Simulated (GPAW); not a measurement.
# SnP: near-edge structure at the P K edge

SnP (space group I4mm, No. 107); a = 3.831 Å and c = 5.963 Å. The absorbing P atom has five Sn at 2.55 to 2.74 Å as nearest neighbours. GPAW gave the spectrum, with LDA and dipole transitions into the empty bands. One of the 12 atoms of the repeated cell carries a core hole, and the excited electron sits in the lowest empty state. Each line is drawn as a Gaussian of 0.9 eV full width that widens to 3.5 eV at 25 eV.

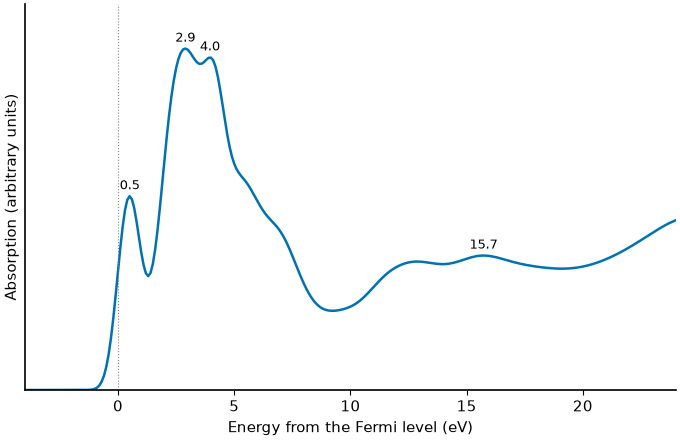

The highest maxima, equal to within 3 %, lie 2.9 and 4.0 eV above the Fermi level, with others at 0.5 eV and 15.7 eV. The holes repeat every 6.8 Å, close enough that they may still act on each other.

Values given without a source come from calculations.

Wall times of the underlying runs (GPAW, LDA, SnP, cutoff 430 eV), all on 4 MPI ranks of Arm Neoverse V2, shared host:

| run | atoms | k-mesh | spectrum's k-mesh | empty bands | core hole | wall time |
| --- | --- | --- | --- | --- | --- | --- |
| SCF | 2 | 9×9×9 | – | – | – | 5 s |
| core-level spectrum | 12 | 5×5×4 | 6×6×5 | 159 | XCH | 10 min |
